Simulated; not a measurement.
# Y_i (4-fold void) in YF3 (Pnma), charge +3

Wanted: the geometry of Y_i (4-fold void) at charge +3 in YF3 (Pnma), and the states that it brings. We take a cell of 64 host atoms with 1 Y put in.

Program: an electronic-structure code. Level of theory: plane-wave PAW DFT, PBEsol; relaxation and single points of a defect supercell at fixed charge in a uniform background. Results are calculated unless marked as measured.

## Step 1: The structure

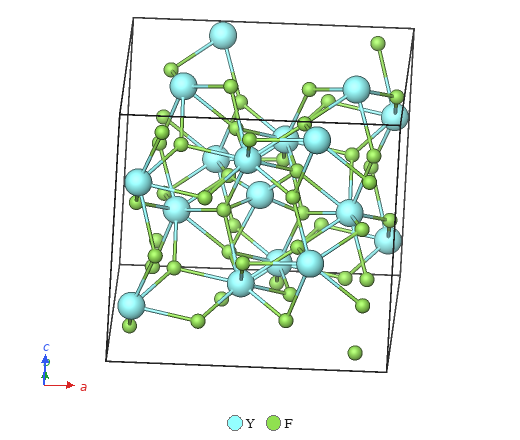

The starting structure, seen slightly off an axis (yttrium teal, fluorine green). Bonds to atoms that aren't drawn are left out.

The cell holds 65 atoms: 17 Y and 48 F. Cell: a = 9.320 Å, b = 9.320 Å, c = 8.738 Å, α = 90.0°, β = 90.0°, γ = 85.6°. It derives from YF3 (space group Pnma). Nearest the centre at fractional (0.485, 0.534, 0.053): Y65 at 0.00 Å, F26 at 1.83 Å, F13 at 1.84 Å, F19 at 1.84 Å, F54 at 1.86 Å, Y4 at 2.21 Å, F47 at 2.30 Å, F15 at 2.44 Å. The cell carries charge +3.

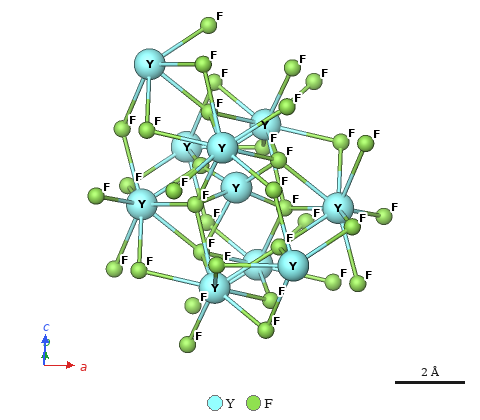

The atoms within 5 Å of the centre.

Coordinates:

```xyz
65
Lattice="6.3310 6.8394 0.0000 -6.3310 6.8394 0.0000 0.0000 0.0000 8.7381" Properties=species:S:1:pos:R:3 pbc="T T T"
Y    -2.3368    5.1295    4.1010
Y     3.9943    5.1295    4.1010
Y    -0.8287    1.7098    1.9165
Y    -0.8287    8.5492    1.9165
Y     0.8287    5.1295    2.4525
Y     0.8287   11.9689    2.4525
Y    -3.9943    8.5492    0.2680
Y     2.3368    8.5492    0.2680
F     1.0450    2.9878    1.6515
F     1.0450    9.8272    1.6515
F     2.1205    3.8515    3.8360
F     2.1205   10.6909    3.8360
F    -2.1205    7.2712    0.5330
F     4.2105    7.2712    0.5330
F    -1.0450    6.4075    2.7175
F     5.2860    6.4075    2.7175
F    -3.0192    8.5492    2.5753
F     3.3118    8.5492    2.5753
F    -0.1463    5.1295    0.3908
F    -0.1463   11.9689    0.3908
F     0.1463    1.7098    3.9782
F     0.1463    8.5492    3.9782
F    -3.3118    5.1295    1.7937
F     3.0192    5.1295    1.7937
F    -5.2860    7.2712    1.6515
F     1.0450    7.2712    1.6515
F    -4.2105    6.4075    3.8360
F     2.1205    6.4075    3.8360
F    -2.1205    2.9878    0.5330
F    -2.1205    9.8272    0.5330
F    -1.0450    3.8515    2.7175
F    -1.0450   10.6909    2.7175
Y    -2.3368    5.1295    8.4700
Y     3.9943    5.1295    8.4700
Y    -0.8287    1.7098    6.2855
Y    -0.8287    8.5492    6.2855
Y     0.8287    5.1295    6.8216
Y     0.8287   11.9689    6.8216
Y    -3.9943    8.5492    4.6370
Y     2.3368    8.5492    4.6370
F     1.0450    2.9878    6.0206
F     1.0450    9.8272    6.0206
F     2.1205    3.8515    8.2051
F     2.1205   10.6909    8.2051
F    -2.1205    7.2712    4.9020
F     4.2105    7.2712    4.9020
F    -1.0450    6.4075    7.0865
F     5.2860    6.4075    7.0865
F    -3.0192    8.5492    6.9444
F     3.3118    8.5492    6.9444
F    -0.1463    5.1295    4.7598
F    -0.1463   11.9689    4.7598
F     0.1463    1.7098    8.3472
F     0.1463    8.5492    8.3472
F    -3.3118    5.1295    6.1627
F     3.0192    5.1295    6.1627
F    -5.2860    7.2712    6.0206
F     1.0450    7.2712    6.0206
F    -4.2105    6.4075    8.2051
F     2.1205    6.4075    8.2051
F    -2.1205    2.9878    4.9020
F    -2.1205    9.8272    4.9020
F    -1.0450    3.8515    7.0865
F    -1.0450   10.6909    7.0865
Y    -0.3106    6.9645    0.4591
```

The host's dielectric constants go in as inputs: (2.82, 2.74, 2.68) for the electrons alone, (10.04, 9.91, 15.72) with the ions, from a response run on this crystal (DFPT, PBEsol) at that run's own cell.

The cell's shortest repeat is 8.7 Å.

## Step 2: Relaxation, PBEsol

Each atom starts 0.05 Å or so off its site in a random direction. Forces are taken at one point at (¼, ¼, ¼). The cell holds 3 electrons fewer than the neutral one, with a uniform background that keeps it neutral on the whole.

Contents of qp3.relax/input.yaml:

```yaml
crystal:
  lattice:
    - [6.33103595, 6.83936158, 0.0]
    - [-6.33103595, 6.83936158, 0.0]
    - [0.0, 0.0, 4.36903083]
  atoms:
    - { symbol: "Y", position: [0.19045052, 0.55954948, 0.93865484] }
    - { symbol: "Y", position: [0.69045052, 0.05954948, 0.93865484] }
    - { symbol: "Y", position: [0.05954948, 0.19045052, 0.43865484] }
    - { symbol: "Y", position: [0.55954948, 0.69045052, 0.43865484] }
    - { symbol: "Y", position: [0.44045052, 0.30954948, 0.56134516] }
    - { symbol: "Y", position: [0.94045052, 0.80954948, 0.56134516] }
    - { symbol: "Y", position: [0.30954948, 0.94045052, 0.06134516] }
    - { symbol: "Y", position: [0.80954948, 0.44045052, 0.06134516] }
    - { symbol: F, position: [0.30095837, 0.13589913, 0.3780092] }
    - { symbol: F, position: [0.80095837, 0.63589913, 0.3780092] }
    - { symbol: F, position: [0.44904163, 0.11410087, 0.8780092] }
    - { symbol: F, position: [0.94904163, 0.61410087, 0.8780092] }
    - { symbol: F, position: [0.36410087, 0.69904163, 0.1219908] }
    - { symbol: F, position: [0.86410087, 0.19904163, 0.1219908] }
    - { symbol: F, position: [0.38589913, 0.55095837, 0.6219908] }
    - { symbol: F, position: [0.88589913, 0.05095837, 0.6219908] }
    - { symbol: F, position: [0.38655222, 0.86344778, 0.58945129] }
    - { symbol: F, position: [0.88655222, 0.36344778, 0.58945129] }
    - { symbol: F, position: [0.36344778, 0.38655222, 0.08945129] }
    - { symbol: F, position: [0.86344778, 0.88655222, 0.08945129] }
    - { symbol: F, position: [0.13655222, 0.11344778, 0.91054871] }
    - { symbol: F, position: [0.63655222, 0.61344778, 0.91054871] }
    - { symbol: F, position: [0.11344778, 0.63655222, 0.41054871] }
    - { symbol: F, position: [0.61344778, 0.13655222, 0.41054871] }
    - { symbol: F, position: [0.11410087, 0.94904163, 0.3780092] }
    - { symbol: F, position: [0.61410087, 0.44904163, 0.3780092] }
    - { symbol: F, position: [0.13589913, 0.80095837, 0.8780092] }
    - { symbol: F, position: [0.63589913, 0.30095837, 0.8780092] }
    - { symbol: F, position: [0.05095837, 0.38589913, 0.1219908] }
    - { symbol: F, position: [0.55095837, 0.88589913, 0.1219908] }
    - { symbol: F, position: [0.19904163, 0.36410087, 0.6219908] }
    - { symbol: F, position: [0.69904163, 0.86410087, 0.6219908] }
  supercell: [1, 1, 2]
  defects:
    - { interstitial: { symbol: "Y", position: [0.484622, 0.533681, 0.052539] } }
total_charge: 3
basis:
  ecutwfc: 420
  xc_grid: 2
hamiltonian:
  xc: pbesol
kpoints:
  mp_grid: { grid: [1, 1, 1], shift: [0.25, 0.25, 0.25] }
scf:
  occupations: { method: fixed }
  max_iter: 60
output:
  forces: true
  charged_corrections: { epsilon: [2.82, 2.74, 2.68], static_epsilon: [10.04, 9.91, 15.72] }
relax:
  f_tol: 0.02
  max_steps: 80
  random_displacement: { amplitude: 0.05, seed: 9109 }
checkpoint:
  write: "../qp3.relax.run"
  compress: false
  write_wavefunctions: true
  write_every: 100000
```

Started as:

```sh
$ dft run input.yaml --threads 4 --pin off --max-ram 7536MiB --backend cpu --events-out ev --progress --plain --runs-dir out
```

Numbers of over 12 decimals in the logs are rounded to 6 here.

The program printed:

```text
[... repeated set-up lines and file paths are left out, and long positions are rounded to six places ...]
Engine: dft, aarch64-unknown-linux-gnu
Pseudopotentials: kind: paw
Pseudopotential: Y, paw, valence charge 11, recommended cutoff 420 eV (normal), Y.paw
Pseudopotential: F, paw, valence charge 7, recommended cutoff 420 eV (normal), F.paw
Functional definition: PBEsol
  exchange = pbesol_x
  correlation = pbesol_c
Crystal: 65 atoms, lattice volume = 756.720 Å³
Basis set: ecut = 420 eV, 14795 PW (Γ), exchange–correlation on 128×128×120 points (8 copies of the dense FFT grid, shifted against one another)
Bands: 325, of which v1, the nominal top of the filled ones, is band 260 counted from 1 (259 counted from 0)
Symmetry: 1 space group operations
k-points: 1
Non-local potential: Y, projectors of the file, l = 0: 3, l = 1: 2, l = 2: 2, l = 3: 1
Non-local potential: F, projectors of the file, l = 0: 2, l = 1: 2, l = 2: 1
PAW form: soft (Blöchl's): semilocal exchange-correlation on the pseudo side does not see the compensation charge
PAW frozen core: Y, regenerated for the run's functional, and the local potential with it (the file was generated under x = pbe(κ = 0.804, μ = 0.219515), c = pbe(β = 0.066725))
PAW frozen core: F, regenerated for the run's functional, and the local potential with it (the file was generated under x = pbe(κ = 0.804, μ = 0.219515), c = pbe(β = 0.066725))
PAW one-centre angular grid: Y, 590 points (default); XC on 64 Gauss nodes
PAW one-centre angular grid: F, 110 points (default); XC on 64 Gauss nodes
Initial density: superposition of atomic densities (neutral atoms scaled as one to the charged cell's electrons: chi_scale 0, normalization atom), corrected by the library's trained network
Initial wavefunctions: pseudopotential atomic-orbital guess
Functional: x = pbesol(κ = 0.804, μ = 0.123457), c = pbesol(β = 0.046)
SCF iter   1: F=—  HF=-103088.553973 eV  |F-HF|=—  |Δ(HF+E_count)|=         —  Δρ=7.77e-3  dr2=1.67e0  ethr=1.77e-3  ⟨swp⟩=5.0  Hψ=900  notcnv=0  defer=62
preconditioner: auto → Resta (q_TF=auto, 2.563 Å⁻¹)  ε∞=3.8  [insulator: Δε(μ)=4.951 eV  Ē_g=17.726 eV  n_scr=218 (ndim 8)  ℏωp=29.8 eV  f_vac=0.029  ε∞_Penn≈3.8]
SCF iter   2: F=—  HF=-103088.174297 eV  |F-HF|=—  |Δ(HF+E_count)|=   3.80e-1  Δρ=4.46e-3  dr2=5.31e-1  ethr=3.21e-4  ⟨swp⟩=3.0  Hψ=495  notcnv=0  defer=63
SCF iter   3: F=—  HF=-103087.995780 eV  |F-HF|=—  |Δ(HF+E_count)|=   1.79e-1  Δρ=2.50e-3  dr2=3.41e-2  ethr=1.02e-4  ⟨swp⟩=4.0  Hψ=530  notcnv=0  defer=63
SCF iter   4: F=—  HF=-103087.987602 eV  |F-HF|=—  |Δ(HF+E_count)|=   8.18e-3  Δρ=9.44e-4  dr2=5.33e-3  ethr=6.55e-6  ⟨swp⟩=3.0  Hψ=594  notcnv=0  defer=63
SCF iter   5: F=—  HF=-103087.987626 eV  |F-HF|=—  |Δ(HF+E_count)|=   2.44e-5  Δρ=2.22e-4  dr2=4.00e-4  ethr=1.03e-6  ⟨swp⟩=2.0  Hψ=503  notcnv=0  defer=63
SCF iter   6: F=—  HF=-103087.987623 eV  |F-HF|=—  |Δ(HF+E_count)|=   2.88e-6  Δρ=1.49e-4  dr2=1.02e-4  ethr=7.68e-8  ⟨swp⟩=2.0  Hψ=508  notcnv=0  defer=63
SCF iter   7: F=-103087.987608 eV  HF=-103087.987606 eV  |F-HF|=1.63e-6  |Δ(HF+E_count)|=   1.72e-5  Δρ=2.34e-5  dr2=3.14e-6  ethr=1.92e-9  ⟨swp⟩=3.0  Hψ=1102  notcnv=0
SCF 1 converged in 7 iterations: F = -103087.987608 eV  dr2 = 3.14e-6
  greatest PAW one-centre occupation: 0.994 electrons in one spin orbital (limit 2), on the Y atom at site 64 (counted from 0), in its partial waves of l = 0
relax step   1: F+E_penalty+E_count = -103087.98760756 eV  Δ(F+E_penalty+E_count) = +0.000e0 eV  max|allowed force component| = 1.174e1 eV/Å  Δτ_max = 0.0000 Å  (7 SCF iters, dr2 threshold 1.00e-5 eV, accepted)
[... the SCF cycles and remarks between the steps are left out from here to the last step ...]
relax step   2: F+E_penalty+E_count = -103095.14246106 eV  Δ(F+E_penalty+E_count) = -7.155e0 eV  max|allowed force component| = 4.124e0 eV/Å  Δτ_max = 0.1949 Å  (7 SCF iters, dr2 threshold 1.00e-4 eV, accepted)
relax step   3: F+E_penalty+E_count = -103098.69344764 eV  Δ(F+E_penalty+E_count) = -3.551e0 eV  max|allowed force component| = 1.135e0 eV/Å  Δτ_max = 0.1957 Å  (7 SCF iters, dr2 threshold 1.00e-4 eV, accepted)
relax step   4: F+E_penalty+E_count = -103099.51615950 eV  Δ(F+E_penalty+E_count) = -8.227e-1 eV  max|allowed force component| = 5.786e-1 eV/Å  Δτ_max = 0.2000 Å  (6 SCF iters, dr2 threshold 9.76e-5 eV, accepted)
relax step   5: F+E_penalty+E_count = -103099.84891793 eV  Δ(F+E_penalty+E_count) = -3.328e-1 eV  max|allowed force component| = 4.026e-1 eV/Å  Δτ_max = 0.2000 Å  (6 SCF iters, dr2 threshold 2.54e-5 eV, accepted)
relax step   6: F+E_penalty+E_count = -103100.01059085 eV  Δ(F+E_penalty+E_count) = -1.617e-1 eV  max|allowed force component| = 1.526e-1 eV/Å  Δτ_max = 0.2000 Å  (5 SCF iters, dr2 threshold 4.21e-5 eV, accepted)
relax step   7: F+E_penalty+E_count = -103100.09081481 eV  Δ(F+E_penalty+E_count) = -8.022e-2 eV  max|allowed force component| = 2.701e-1 eV/Å  Δτ_max = 0.2000 Å  (7 SCF iters, dr2 threshold 3.35e-6 eV, accepted)
relax step   8: F+E_penalty+E_count = -103100.18831370 eV  Δ(F+E_penalty+E_count) = -9.750e-2 eV  max|allowed force component| = 3.064e-1 eV/Å  Δτ_max = 0.1946 Å  (6 SCF iters, dr2 threshold 1.05e-5 eV, accepted)
relax step   9: F+E_penalty+E_count = -103100.29689515 eV  Δ(F+E_penalty+E_count) = -1.086e-1 eV  max|allowed force component| = 1.554e-1 eV/Å  Δτ_max = 0.2000 Å  (5 SCF iters, dr2 threshold 9.39e-5 eV, accepted)
relax step  10: F+E_penalty+E_count = -103100.32416119 eV  Δ(F+E_penalty+E_count) = -2.727e-2 eV  max|allowed force component| = 1.866e-2 eV/Å  Δτ_max = 0.0794 Å  (6 SCF iters, dr2 threshold 6.21e-6 eV, accepted)
iter 1 solved again at ethr=7.99e-10 eV; its pass at ethr=3.10e-3 eV (dr2=4.15e-6 eV) is discarded
SCF iter   1: F=—  HF=-103100.324264 eV  |F-HF|=—  |Δ(HF+E_count)|=         —  Δρ=3.04e-5  dr2=4.15e-6  ethr=7.99e-10  ⟨swp⟩=1.0  Hψ=787  notcnv=0  defer=61
SCF iter   2: F=—  HF=-103100.324163 eV  |F-HF|=—  |Δ(HF+E_count)|=   1.01e-4  Δρ=6.55e-6  dr2=3.84e-7  ethr=7.98e-10  ⟨swp⟩=2.0  Hψ=524  notcnv=0  defer=61
SCF iter   3: F=—  HF=-103100.324163 eV  |F-HF|=—  |Δ(HF+E_count)|=   1.12e-7  Δρ=3.80e-6  dr2=1.78e-7  ethr=1.92e-11  ⟨swp⟩=3.0  Hψ=849  notcnv=0
SCF iter   4: F=-103100.324163 eV  HF=-103100.324164 eV  |F-HF|=9.56e-9  |Δ(HF+E_count)|=   1.49e-7  Δρ=2.22e-6  dr2=2.65e-8  ethr=1.92e-11  ⟨swp⟩=3.0  Hψ=848  notcnv=0
SCF 11 converged in 4 iterations: F = -103100.324163 eV  dr2 = 2.65e-8
relax step  11: F+E_penalty+E_count = -103100.32416349 eV  Δ(F+E_penalty+E_count) = -2.307e-6 eV  max|allowed force component| = 1.861e-2 eV/Å  Δτ_max = 0.0000 Å  (4 SCF iters, accepted)
NSCF: frozen V_eff on 1 k-points
the band table was solved once a step of the walk had ended and its energy, with any forces and stress, was formed, with the checks that follow a solve (1356 applications of the Hamiltonian). They found nothing against the state; [...]
SCF converged after 4 iterations
Free energy (F): -103100.324163 eV
Harris-Foulkes:  -103100.324164 eV  (|F-HF|=9.56e-9)
Internal energy: -103100.324163 eV  (E = F + TS)
E sigma→0 (E₀):  -103100.324163 eV
Fermi energy:    6.215046 eV
--- Per-component energies (eV) ---
  E_band       = -2449.908047
  E_kinetic    = 15097.079942
  E_local      = -33005.179617  (includes V_loc(G=0)·N_el)
  E_nonlocal   = 4403.763577
  E_hartree    = 11700.721385
  E_xc         = -6709.143367
  E_vxc        = -8258.798017  (∫ρ·V_xc dr)
  E_paw        = -56444.793279  (= ΣΔE_a)
  E_vpaw       = -4088.321573  (= ΣTr[D̂ρ^β])
  E_aug_tail   = 0.098037  (compensation charges beyond the density's cutoff)
  E_ewald      = -38147.437226
  E_core_change = 4.566384  (= ΣΔE_core)
  E_smearing   = -0.000000  (= −TS)
  E_closure    = 0.000000  (closes the sum)
  E_deformation_potential = 52.933026  (in the stress; not in F)
  Σ components = -103100.324163   (vs F -103100.324163, Δ=0.00e0)
--- Forces (eV/Å), atoms counted from 1 ---
  atom   1  Y     -0.01569291     0.00150806    -0.00421543
  atom   2  Y      0.00960193    -0.00376601    -0.00578856
  [... 1 atom left out ...]
  atom   4  Y     -0.01394127    -0.00423574     0.01860961
  [... 8 atoms left out ...]
  atom  13  F      0.00085938     0.01451091     0.00066138
  [... 1 atom left out ...]
  atom  15  F      0.00642029     0.00033251    -0.00661222
  [... 3 atoms left out ...]
  atom  19  F     -0.00330852    -0.00369572    -0.00013595
  [... 6 atoms left out ...]
  atom  26  F      0.00914764    -0.00859077     0.00933669
  [... 6 atoms left out ...]
  atom  33  Y     -0.00501699     0.01237079    -0.00167478
  [... 13 atoms left out ...]
  atom  47  F     -0.00071650    -0.00114202     0.00432825
  [... 6 atoms left out ...]
  atom  54  F      0.00098564    -0.00446002    -0.00362246
  [... 5 atoms left out ...]
  atom  60  F      0.00424758    -0.00216745    -0.00145512
  [... 4 atoms left out ...]
  atom  65  Y     -0.01694670    -0.01145581    -0.01505934
  max |Σ_I F_I| component: 1.86e-5 eV/Å
--- Charged-cell corrections in eV (Makov–Payne, q = +3.000 e, ε = [10.040, 9.910, 15.720]) ---
  F (periodic)     = -103100.324163  (uncorrected; the corrections below are reported, never added to it)
  E_corr1          = +1.688799  (monopole, q²α_M/2ε̄L, of the cell on which ε is isotropic)
  F Makov-Payne    = -103098.635364  (F + E_corr1; no measured alignment; for a localised charge, not one spread in a band: unchecked)
  no potential alignment in this run, which stands beside a crystal: run the host's input off dft write-host-input, and read the two finished runs by dft place-levels (neither reads a slab, a wire or a sheet, whose cell leaves a vacuum)
--- Band table (eV) ---
  k-point 0: bands = ["-32.4795", "-32.4571", "-32.4377", "-32.4322", [... 317 left out ...] "16.1642", "16.1805", "16.2161", "16.2647"]
--- Relaxed structure (11 steps of the walk, 11 accepted, 0 SCFs on fresh bases) ---
  F+E_penalty+E_count = -103100.32416349 eV   max|allowed force component| = 1.861e-2 eV/Å
  atoms:
    - { symbol: Y, position: [0.180681, 0.561292, 0.461296] }
    - { symbol: Y, position: [0.706781, 0.063341, 0.474398] }
    [... 1 atom left out ...]
    - { symbol: Y, position: [0.535329, 0.756565, 0.302593] }
    [... 8 atoms left out ...]
    - { symbol: F, position: [0.353594, 0.706271, 0.066180] }
    [... 1 atom left out ...]
    - { symbol: F, position: [0.422600, 0.544794, 0.287070] }
    [... 3 atoms left out ...]
    - { symbol: F, position: [0.344240, 0.388031, 0.056177] }
    [... 6 atoms left out ...]
    - { symbol: F, position: [0.627824, 0.372885, 0.186074] }
    [... 6 atoms left out ...]
    - { symbol: Y, position: [0.173049, 0.561685, 0.951722] }
    [... 13 atoms left out ...]
    - { symbol: F, position: [0.400101, 0.551999, 0.820784] }
    [... 6 atoms left out ...]
    - { symbol: F, position: [0.674814, 0.595741, 0.903072] }
    [... 5 atoms left out ...]
    - { symbol: F, position: [0.617495, 0.323047, 0.924427] }
    [... 4 atoms left out ...]
    - { symbol: Y, position: [0.511335, 0.526968, 0.044886] }
```

It took 3.8 min on 4 threads of Arm Neoverse N1, shared host; peak memory 1.7 GiB; 14 min of CPU time.

The steps of the relaxation:

| step | energy less that of the first step (eV) | largest force component (eV/Å) |
| --- | --- | --- |
| 1 | 0.0000 | 11.7420 |
| 2 | -7.1549 | 4.1245 |
| 3 | -10.7058 | 1.1351 |
| 4 | -11.5286 | 0.5786 |
| 5 | -11.8613 | 0.4026 |
| 6 | -12.0230 | 0.1526 |
| 7 | -12.1032 | 0.2701 |
| 8 | -12.2007 | 0.3064 |
| 9 | -12.3093 | 0.1554 |
| 10 | -12.3366 | 0.0187 |
| 11 | -12.3366 | 0.0186 |

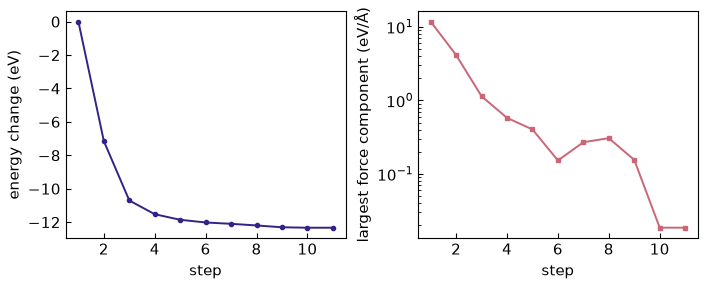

Energy and largest force along the relaxation.

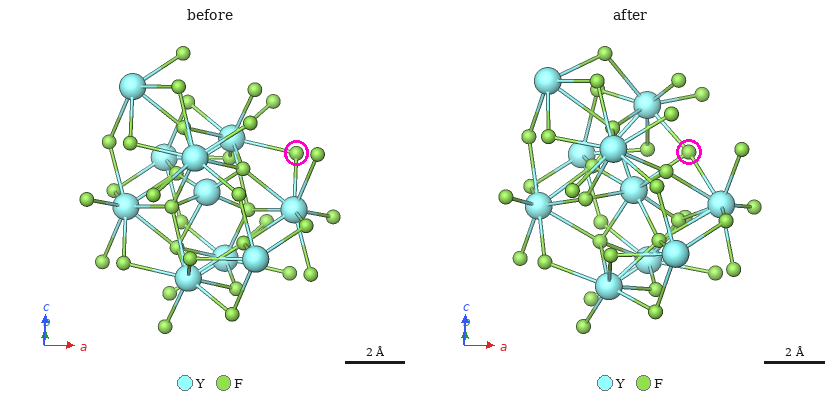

Before and after: the atoms that start within 5 Å of the centre. F10, which moves most, is ringed if it is among them.

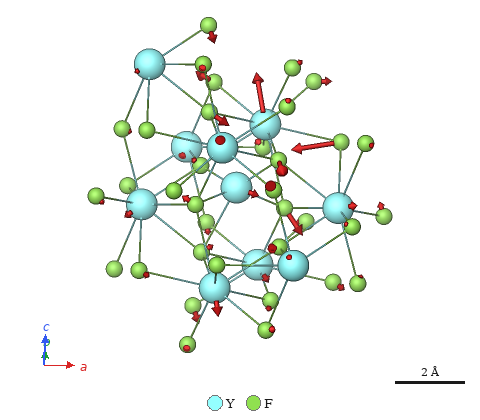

Displacements in the relaxation from the typed sites near the centre, exaggerated, the mean shift taken out; the longest in the cell stands for 1.00 Å.

The atoms that moved most (Å, from the sites as typed, ahead of the random displacement, the mean shift of all atoms taken out):

| atom | dx | dy | dz | length |
| --- | --- | --- | --- | --- |
| F10 | -0.550 | -0.821 | -0.147 | 0.999 |
| Y4 | -0.570 | 0.283 | 0.733 | 0.971 |
| F26 | 0.571 | -0.430 | -0.020 | 0.715 |
| F54 | 0.356 | 0.137 | -0.451 | 0.591 |
| F17 | -0.458 | 0.003 | 0.058 | 0.462 |
| F15 | 0.273 | 0.205 | -0.204 | 0.398 |
| Y37 | 0.163 | -0.071 | -0.330 | 0.375 |
| F11 | -0.064 | 0.034 | 0.353 | 0.361 |

The largest force component ends at 0.0186 eV/Å, within the tolerance of 0.02 eV/Å. The energy fell by 12.34 eV, counted from the randomly displaced start.

Neighbours of Y65 at the end:

| atom | distance (Å) |
| --- | --- |
| F54 | 2.102 |
| F19 | 2.103 |
| F26 | 2.127 |
| F13 | 2.147 |
| F47 | 2.220 |
| F15 | 2.273 |
| F10 | 2.284 |
| F60 | 2.326 |

[end of part 1 of 2]

[Logs are printed without paths, hosts, clocks, repeated set-up lines and the standing remarks that a program may print on its own settings, such as how far it seeks lower states.]

[Hosts, paths, dates, database ids (printed as entryN), source tags and the programs' standing remarks are cut or masked in the printed files.]

[A defect's name tells the site on which it was built; relaxed atoms can leave that site.]

[For some hosts the program warned that the k-mesh of the response run may be too coarse for force constants and the static dielectric constant; such warnings are not shown here.]
